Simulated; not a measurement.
# Preparing LaOF (P4/nmm) as a host crystal, part 2 of 2

Aim: the runs on the perfect crystal LaOF (P4/nmm) that a defect calculation needs first.

Plane-wave PAW DFT, LDA; single point of the host's primitive cell on a dense mesh (the session's first sound run).

So far: The starting structure; Primitive cell on a dense mesh; Self-consistent run; Defect free supercell relaxed from its symmetric sites.

### Step 5. Defect free supercell relaxed from displaced atoms

This step: plane-wave PAW DFT, LDA; relaxation of the defect-free supercell from random displacements, a test of the host's stability.

pristine.rattled/input.yaml

```yaml
crystal:
  lattice:
    - [8.0023895707, 0.0, 0.0]
    - [0.0, 8.0023895707, 0.0]
    - [0.0, 0.0, 11.4243539881]
  atoms:
    - { symbol: La, position: [0.25, 0.0, 0.3590008866] }
    - { symbol: La, position: [0.0, 0.25, 0.1409991134] }
    - { symbol: O, position: [0.0, 0.0, 0.25] }
    - { symbol: O, position: [0.25, 0.25, 0.25] }
    - { symbol: F, position: [0.25, 0.25, 0.0] }
    - { symbol: F, position: [0.0, 0.0, 0.0] }
    - { symbol: La, position: [0.25, 0.0, 0.8590008866] }
    - { symbol: La, position: [0.0, 0.25, 0.6409991134] }
    - { symbol: O, position: [0.0, 0.0, 0.75] }
    - { symbol: O, position: [0.25, 0.25, 0.75] }
    - { symbol: F, position: [0.25, 0.25, 0.5] }
    - { symbol: F, position: [0.0, 0.0, 0.5] }
    - { symbol: La, position: [0.25, 0.5, 0.3590008866] }
    - { symbol: La, position: [0.0, 0.75, 0.1409991134] }
    - { symbol: O, position: [0.0, 0.5, 0.25] }
    - { symbol: O, position: [0.25, 0.75, 0.25] }
    - { symbol: F, position: [0.25, 0.75, 0.0] }
    - { symbol: F, position: [0.0, 0.5, 0.0] }
    - { symbol: La, position: [0.25, 0.5, 0.8590008866] }
    - { symbol: La, position: [0.0, 0.75, 0.6409991134] }
    - { symbol: O, position: [0.0, 0.5, 0.75] }
    - { symbol: O, position: [0.25, 0.75, 0.75] }
    - { symbol: F, position: [0.25, 0.75, 0.5] }
    - { symbol: F, position: [0.0, 0.5, 0.5] }
    - { symbol: La, position: [0.75, 0.0, 0.3590008866] }
    - { symbol: La, position: [0.5, 0.25, 0.1409991134] }
    - { symbol: O, position: [0.5, 0.0, 0.25] }
    - { symbol: O, position: [0.75, 0.25, 0.25] }
    - { symbol: F, position: [0.75, 0.25, 0.0] }
    - { symbol: F, position: [0.5, 0.0, 0.0] }
    - { symbol: La, position: [0.75, 0.0, 0.8590008866] }
    - { symbol: La, position: [0.5, 0.25, 0.6409991134] }
    - { symbol: O, position: [0.5, 0.0, 0.75] }
    - { symbol: O, position: [0.75, 0.25, 0.75] }
    - { symbol: F, position: [0.75, 0.25, 0.5] }
    - { symbol: F, position: [0.5, 0.0, 0.5] }
    - { symbol: La, position: [0.75, 0.5, 0.3590008866] }
    - { symbol: La, position: [0.5, 0.75, 0.1409991134] }
    - { symbol: O, position: [0.5, 0.5, 0.25] }
    - { symbol: O, position: [0.75, 0.75, 0.25] }
    - { symbol: F, position: [0.75, 0.75, 0.0] }
    - { symbol: F, position: [0.5, 0.5, 0.0] }
    - { symbol: La, position: [0.75, 0.5, 0.8590008866] }
    - { symbol: La, position: [0.5, 0.75, 0.6409991134] }
    - { symbol: O, position: [0.5, 0.5, 0.75] }
    - { symbol: O, position: [0.75, 0.75, 0.75] }
    - { symbol: F, position: [0.75, 0.75, 0.5] }
    - { symbol: F, position: [0.5, 0.5, 0.5] }
basis:
  ecutwfc: 420
  xc_grid: 2
hamiltonian:
  xc: lda
kpoints:
  mp_grid: { grid: [1, 1, 1] }
scf:
  occupations: { method: fermi_dirac, width: 0.01 }
  max_iter: 80
output:
  forces: true
relax:
  f_tol: 0.01
  max_steps: 120
  random_displacement: { amplitude: 0.08, seed: 57 }
checkpoint:
  write: "../pristine.rattled.run"
  compress: false
  write_wavefunctions: false
  write_every: 100000
```

Command:

```sh
dft run input.yaml --threads 4 --pin off --max-ram 7536MiB --backend cpu --events-out ev --progress --plain --runs-dir out
```

Numbers of over 12 decimals in the logs are rounded to 6 here.

The log of the run:

```text
[...]
Crystal: 48 atoms, lattice volume = 731.596 Å³
Basis set: ecut = 420 eV, 14327 PW (Γ), exchange–correlation on 108×108×160 points (8 copies of the dense FFT grid, shifted against one another)
Bands: 240, of which v1, the nominal top of the filled ones, is band 192 counted from 1 (191 counted from 0)
Symmetry: 1 space group operations
k-points: 1
[...]
SCF iter   1: F=—  HF=-118903.351030 eV  |F-HF|=—  |Δ(HF+E_count)|=         —  Δρ=1.62e-2  dr2=1.59e0  ethr=1.77e-3  ⟨swp⟩=9.0  Hψ=1094  notcnv=0  defer=15
[...]
SCF iter   8: F=-118902.962142 eV  HF=-118902.962141 eV  |F-HF|=4.23e-7  |Δ(HF+E_count)|=   3.43e-7  Δρ=1.02e-5  dr2=6.35e-7  ethr=6.51e-10  ⟨swp⟩=3.0  Hψ=848  notcnv=0
SCF 1 converged in 8 iterations: F = -118902.962142 eV  dr2 = 6.35e-7
[...]
relax step   1: F+E_penalty+E_count = -118902.96214152 eV  Δ(F+E_penalty+E_count) = +0.000e0 eV  max|allowed force component| = 1.693e0 eV/Å  Δτ_max = 0.0000 Å  (8 SCF iters, dr2 threshold 2.50e-6 eV, accepted)
[...]
relax step   2: F+E_penalty+E_count = -118902.67105899 eV  Δ(F+E_penalty+E_count) = +2.911e-1 eV  max|allowed force component| = 2.511e0 eV/Å  Δτ_max = 0.1965 Å  (8 SCF iters, dr2 threshold 1.00e-4 eV, rejected (line search))
relax step   3: F+E_penalty+E_count = -118904.22259748 eV  Δ(F+E_penalty+E_count) = -1.260e0 eV  max|allowed force component| = 3.724e-2 eV/Å  Δτ_max = 0.0928 Å  (10 SCF iters, accepted)
SCF iter   1: F=—  HF=-118904.224849 eV  |F-HF|=—  |Δ(HF+E_count)|=         —  Δρ=8.82e-4  dr2=3.28e-3  ethr=1.76e-5  ⟨swp⟩=3.0  Hψ=388  notcnv=0  defer=44
[...]
SCF iter   7: F=-118904.224554 eV  HF=-118904.224554 eV  |F-HF|=1.80e-9  |Δ(HF+E_count)|=   2.40e-8  Δρ=1.21e-6  dr2=9.45e-9  ethr=2.60e-11  ⟨swp⟩=4.0  Hψ=718  notcnv=0
SCF 4 converged in 7 iterations: F = -118904.224554 eV  dr2 = 9.45e-9
relax step   4: F+E_penalty+E_count = -118904.22455384 eV  Δ(F+E_penalty+E_count) = -1.956e-3 eV  max|allowed force component| = 1.778e-3 eV/Å  Δτ_max = 0.0096 Å  (7 SCF iters, accepted)
SCF converged after 7 iterations
Free energy (F): -118904.224554 eV
[...]
Internal energy: -118904.224554 eV  (E = F + TS)
E sigma→0 (E₀):  -118904.224554 eV
Fermi energy:    10.673162 eV
[...]
--- Forces (eV/Å), atoms counted from 1 ---
  atom   1  La     0.00051760     0.00028958    -0.00121029
  atom   2  La    -0.00012722     0.00033581     0.00097242
  atom   3  O     -0.00028847    -0.00051955    -0.00001364
  atom   4  O     -0.00014097    -0.00009061    -0.00043786
  atom   5  F     -0.00004844    -0.00014882    -0.00043369
  atom   6  F     -0.00030385     0.00068592     0.00002060
  atom   7  La    -0.00004191    -0.00032385    -0.00175753
  atom   8  La     0.00003274     0.00056022     0.00140375
  atom   9  O      0.00019899    -0.00043395     0.00046259
  atom  10  O      0.00023866     0.00012952    -0.00030303
  atom  11  F     -0.00023970     0.00038808    -0.00015606
  atom  12  F      0.00025682     0.00031456     0.00003696
  atom  13  La    -0.00039995     0.00036536    -0.00130674
  atom  14  La    -0.00017949    -0.00015050     0.00157646
  atom  15  O      0.00002121     0.00061619     0.00003852
  atom  16  O      0.00038056    -0.00019100     0.00032204
  atom  17  F     -0.00031457    -0.00064628    -0.00019050
  atom  18  F     -0.00018662    -0.00067797     0.00010790
  atom  19  La    -0.00007600    -0.00017818    -0.00177785
  atom  20  La    -0.00008286     0.00004664     0.00126304
  atom  21  O      0.00033658     0.00021128     0.00005571
  atom  22  O      0.00027211    -0.00002350    -0.00071878
  atom  23  F      0.00002151     0.00006055    -0.00013674
  atom  24  F     -0.00082764     0.00008863     0.00015112
  atom  25  La    -0.00013246    -0.00006420    -0.00127231
  atom  26  La    -0.00004534     0.00006357     0.00172110
  atom  27  O     -0.00051953     0.00060316     0.00055129
  atom  28  O      0.00066839     0.00017062    -0.00042795
  atom  29  F     -0.00056557    -0.00005342     0.00023515
  atom  30  F     -0.00063689    -0.00063229     0.00065530
  atom  31  La     0.00016757    -0.00021047    -0.00144984
  atom  32  La     0.00013876     0.00003237     0.00149950
  atom  33  O     -0.00006134     0.00027597     0.00032654
  atom  34  O      0.00043157    -0.00015030     0.00033323
  atom  35  F     -0.00014721     0.00013625    -0.00001713
  atom  36  F      0.00075210     0.00012038     0.00010570
  atom  37  La     0.00005469    -0.00006109    -0.00154880
  atom  38  La    -0.00026759    -0.00011839     0.00159656
  atom  39  O      0.00040747    -0.00033945     0.00000236
  atom  40  O     -0.00069196     0.00006872    -0.00078492
  atom  41  F      0.00093520    -0.00025502    -0.00024815
  atom  42  F      0.00040987     0.00046019     0.00037266
  atom  43  La     0.00035772     0.00011863    -0.00122765
  atom  44  La     0.00013608    -0.00010759     0.00153753
  atom  45  O      0.00032597    -0.00042481     0.00046553
  atom  46  O     -0.00024339     0.00003332    -0.00033914
  atom  47  F      0.00005768    -0.00015778    -0.00046855
  atom  48  F     -0.00051874    -0.00021377     0.00041069
  max |Σ_I F_I| component: 3.22e-5 eV/Å
--- Relaxed structure (4 steps of the walk, 3 accepted, 0 SCFs on fresh bases) ---
  F+E_penalty+E_count = -118904.22455384 eV   max|allowed force component| = 1.778e-3 eV/Å
  atoms:
    - { symbol: La, position: [0.250690, 0.000252, 0.360160] }
    - { symbol: La, position: [0.000698, 0.250263, 0.141643] }
    - { symbol: O, position: [0.000696, 0.000286, 0.250895] }
    - { symbol: O, position: [0.250718, 0.250259, 0.250913] }
    - { symbol: F, position: [0.250662, 0.250277, 0.000919] }
    - { symbol: F, position: [0.000694, 0.000220, 0.000895] }
    - { symbol: La, position: [0.250686, 0.000284, 0.860170] }
    - { symbol: La, position: [0.000683, 0.250264, 0.641635] }
    - { symbol: O, position: [0.000681, 0.000288, 0.750890] }
    - { symbol: O, position: [0.250682, 0.250277, 0.750914] }
    - { symbol: F, position: [0.250690, 0.250247, 0.500907] }
    - { symbol: F, position: [0.000686, 0.000243, 0.500893] }
    - { symbol: La, position: [0.250707, 0.500258, 0.360162] }
    - { symbol: La, position: [0.000697, 0.750265, 0.141636] }
    - { symbol: O, position: [0.000700, 0.500238, 0.250895] }
    - { symbol: O, position: [0.250677, 0.750263, 0.250900] }
    - { symbol: F, position: [0.250742, 0.750309, 0.000913] }
    - { symbol: F, position: [0.000695, 0.500331, 0.000895] }
    - { symbol: La, position: [0.250678, 0.500280, 0.860170] }
    - { symbol: La, position: [0.000684, 0.750268, 0.641642] }
    - { symbol: O, position: [0.000671, 0.500260, 0.750895] }
    - { symbol: O, position: [0.250668, 0.750278, 0.750923] }
    - { symbol: F, position: [0.250694, 0.750256, 0.500910] }
    - { symbol: F, position: [0.000726, 0.500268, 0.500894] }
    - { symbol: La, position: [0.750692, 0.000263, 0.360167] }
    - { symbol: La, position: [0.500700, 0.250265, 0.141634] }
    - { symbol: O, position: [0.500705, 0.000238, 0.250881] }
    - { symbol: O, position: [0.750673, 0.250262, 0.250913] }
    - { symbol: F, position: [0.750750, 0.250285, 0.000900] }
    - { symbol: F, position: [0.500720, 0.000333, 0.000878] }
    - { symbol: La, position: [0.750681, 0.000280, 0.860160] }
    - { symbol: La, position: [0.500673, 0.250273, 0.641631] }
    - { symbol: O, position: [0.500680, 0.000267, 0.750885] }
    - { symbol: O, position: [0.750662, 0.250277, 0.750896] }
    - { symbol: F, position: [0.750698, 0.250255, 0.500905] }
    - { symbol: F, position: [0.500661, 0.000267, 0.500887] }
    - { symbol: La, position: [0.750701, 0.500264, 0.360169] }
    - { symbol: La, position: [0.500704, 0.750268, 0.141633] }
    - { symbol: O, position: [0.500698, 0.500285, 0.250888] }
    - { symbol: O, position: [0.750726, 0.750259, 0.250921] }
    - { symbol: F, position: [0.750627, 0.750278, 0.000912] }
    - { symbol: F, position: [0.500668, 0.500225, 0.000885] }
    - { symbol: La, position: [0.750672, 0.500272, 0.860158] }
    - { symbol: La, position: [0.500677, 0.750277, 0.641636] }
    - { symbol: O, position: [0.500669, 0.500287, 0.750883] }
    - { symbol: O, position: [0.750688, 0.750275, 0.750914] }
    - { symbol: F, position: [0.750680, 0.750270, 0.500921] }
    - { symbol: F, position: [0.500714, 0.500268, 0.500884] }
```

The job ended after 17 s (4 threads of Intel Xeon Platinum 8259CL at 2.50GHz (Skylake/Cascade Lake), shared host; peak memory 0.96 GiB; 58 s of CPU time).

The steps of the relaxation:

| step | energy less that of the first step (eV) | largest force component (eV/Å) |
| --- | --- | --- |
| 1 | 0.0000 | 1.6932 |
| 2 | 0.2911 | 2.5110 |
| 3 | -1.2605 | 0.0372 |
| 4 | -1.2624 | 0.0018 |

Relaxation step 2 was tried and not accepted.

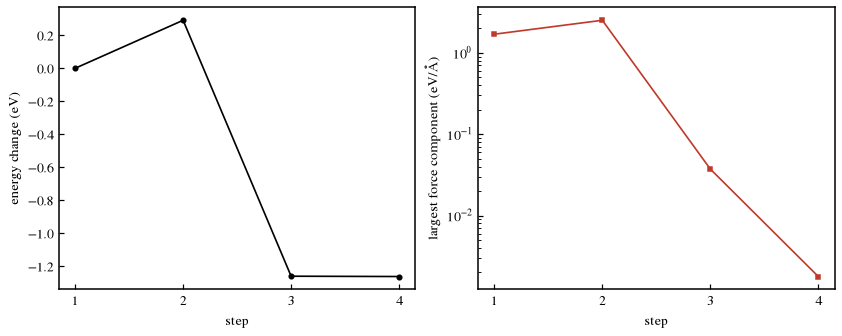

Energy and largest force along the relaxation.

The relaxation ends 26 meV an atom lower than the displaced start, with a largest force component of 0.0018 eV/Å.

### Step 6. What came out

```
supercell relaxed in its symmetry less the displaced and relaxed one : 0.000 eV
energy an atom at the zone centre alone less that on the dense mesh  : 0.034 eV
```

**Reading.** Step 5: The energy fell by 1.262 eV from the randomly displaced start; the atoms end within 0.005 Å of the sites as typed, once the mean shift is taken out. The displaced cell ends within 0.01 eV of the symmetric one relaxed in its symmetry, so no lower structure shows in this supercell. All at zero temperature.

[Logs are printed without paths, hosts, clocks, repeated set-up lines and the standing remarks that a program may print on its own settings, such as how far it seeks lower states.]

[Hosts, paths, dates, database ids (printed as entryN), source tags and the programs' standing remarks are cut or masked in the printed files.]

[Runs of the host that timed out are not shown.]

[For some hosts the program warned that the k-mesh of the response run may be too coarse for force constants and the static dielectric constant; such warnings are not always shown.]
